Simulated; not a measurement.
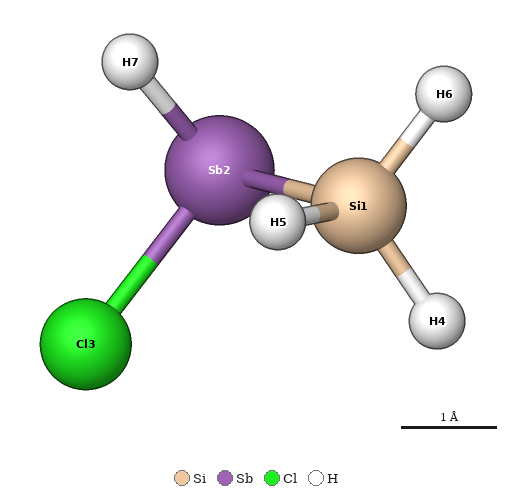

Figure 1. The structure (ball-and-stick view, seen at a tilt; atoms are numbered from 1 in the order of the input). Sticks mark near contacts. Bond lengths as drawn: Cl–Sb 2.37 Å, H–Sb 1.71 Å, H–Si 1.48 to 1.49 Å and Sb–Si 2.58 Å.

## Single-point calculation of SiSbH4Cl

System: SiSbH4Cl, SMILES [SiH3][SbH][Cl].
Method: RKS PBE0-D4/def2-TZVPP.

The geometry comes from this level: PBE0-D4/def2-TZVP.

Input file
```yaml
crystal:
  periodic: [false, false, false]
  atoms:
    - {symbol: Si, position_ang: [-0.883457, 0.421849, -0.104180]}
    - {symbol: Sb, position_ang: [0.790584, -1.473105, 0.431339]}
    - {symbol: Cl, position_ang: [2.230625, -0.853278, -1.343046]}
    - {symbol: H, position_ang: [-1.608270, 0.065811, -1.350308]}
    - {symbol: H, position_ang: [-0.169235, 1.710141, -0.278727]}
    - {symbol: H, position_ang: [-1.859442, 0.526168, 1.014920]}
    - {symbol: H, position_ang: [1.560393, -0.465586, 1.584401]}
basis:
  gaussian: {orbitals: def2-TZVPP}
hamiltonian: {xc: pbe0, dispersion: d4}
output: {orbitals: {seedname: orbitals}}
```

Launch command:
```bash
dft run in.yaml --threads 4 --pin off --events-out ev --progress --plain --max-ram 10444MiB
```

Output
```
Functional definition: PBE0
  name "PBE0"
  cite "Adamo & Barone, J. Chem. Phys. 110, 6158 (1999) doi:10.1063/1.478522"
  cite "Perdew, Burke & Ernzerhof, Phys. Rev. Lett. 77, 3865 (1996) doi:10.1103/PhysRevLett.77.3865"
  parent pbe
  parameter a = 0.25
  parameter kappa = 0.804
  parameter beta = 0.06672455060314922
  exchange = (1 - a)*pbe_x(kappa = kappa, mu = beta*pi^2/3) + a*exact_x
  correlation = pbe_c(beta = beta)
1293 factors; their error is unknown
mean field evaluation 1: about -26996.2255 eV, gradient 1.7e1 eV
mean field evaluation 2: about -26996.0451 eV, gradient 2.0e1 eV
mean field evaluation 4: about -26997.1107 eV, gradient 9.4e-1 eV
mean field evaluation 8: about -26997.3263 eV, gradient 1.4e-1 eV
mean field evaluation 16: about -26997.3263 eV, gradient 6.5e-5 eV
mean field -26997.32631665 eV, -992.1334426920 hartree, gradient 6.5e-5 eV, S^2 0.000000; 0 other end points of the search recorded, 0 dependent functions left out
reference -26997.32634973 eV, -992.1334439076 hartree; 29, 29 occupied and 161, 161 virtual orbitals, 1293 factors
Total energy: -26997.48787136 eV, -992.1393797181 hartree
```

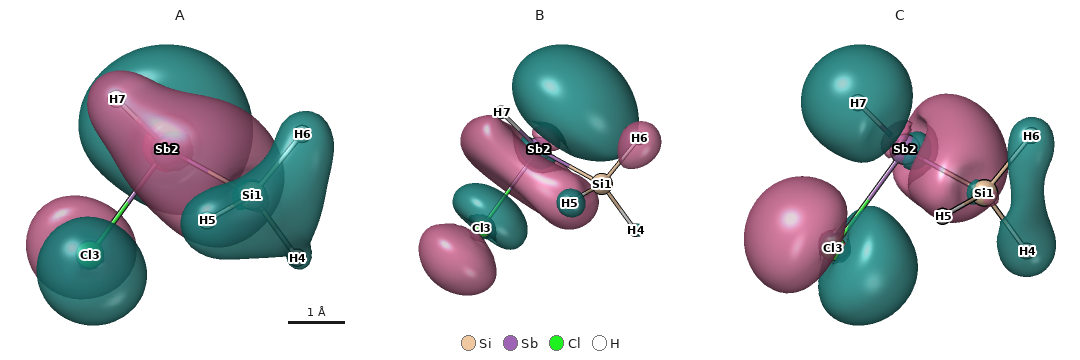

Figure 2. Three frontier orbitals at ±0.08 Å⁻³ᐟ² (teal and pink are the two phases). C is the HOMO−1 (−8.35 eV). By Hirshfeld shares it lies mainly on Cl3 (50 %), Sb2 (25 %) and H7 (15 %). A is the HOMO (−7.28 eV). It lies mainly on Sb2 (50 %), Cl3 (20 %) and Si1 (20 %). B is the LUMO (−1.82 eV). It lies mainly on Sb2 (60 %), Cl3 (25 %) and Si1 (10 %). The HOMO–LUMO gap is 5.46 eV between the orbital energies.

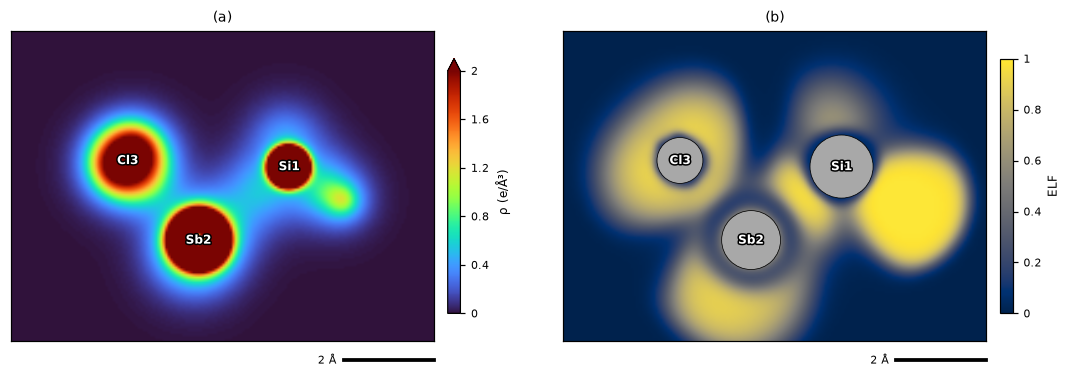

Figure 3. (a) total electron density; (b) electron localisation function on the plane of atoms Si1, Sb2 and Cl3. Grey discs, where drawn, cover atomic cores. The plane passes through Si, Sb and Cl nuclei. Sb–Cl (2.37 Å): ρ is about 0.6 e/Å³ halfway; the ELF peaks at about 0.80 in the valence shell of Cl, 0.9 Å from its nucleus, and drops to about 0.15 between the two atoms.

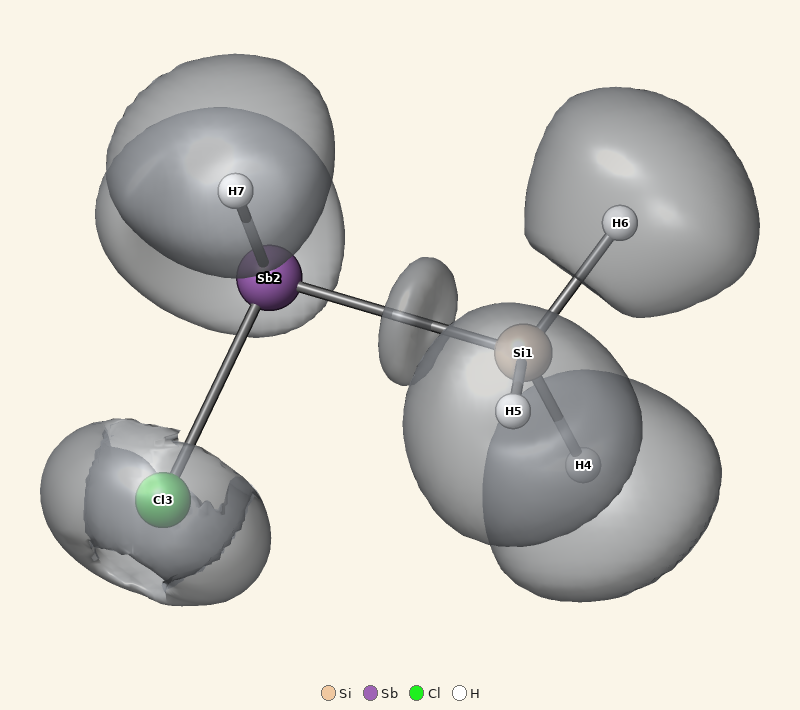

Figure 4. Isosurface of the ELF at 0.85 (grey), seen at a tilt. Core shells and regions of very low density are left out. Along the contacts the grid gives the following. Sb–Cl (2.37 Å): the ELF peaks at about 0.80 in the valence shell of Cl, 0.9 Å from its nucleus, and drops to about 0.15 between the two atoms.

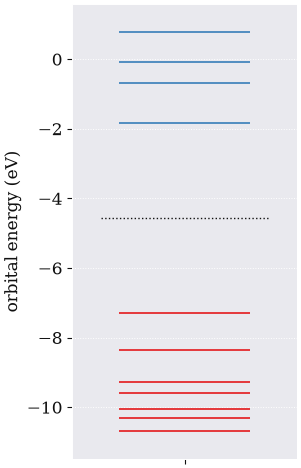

Figure 5. Orbital energies near the frontier; the dotted line parts filled from empty levels, and levels within 0.02 eV of each other stand side by side. Highest filled −7.28 eV, lowest empty −1.82 eV, 5.46 eV apart.

Results in brief

```tsv
quantity	value
outcome	converged
total energy	−26997.4879 eV
mean-field energy	−26997.3263 eV
dispersion energy	−0.1615 eV
SCF solution under orbital rotations	stable
HOMO	−7.28 eV
LUMO	−1.82 eV
hardware	4 threads of AMD EPYC, 54 GiB of memory available, shared host
wall time	0.9 s (CPU time 3.1 s)
peak memory	0.45 GiB
```
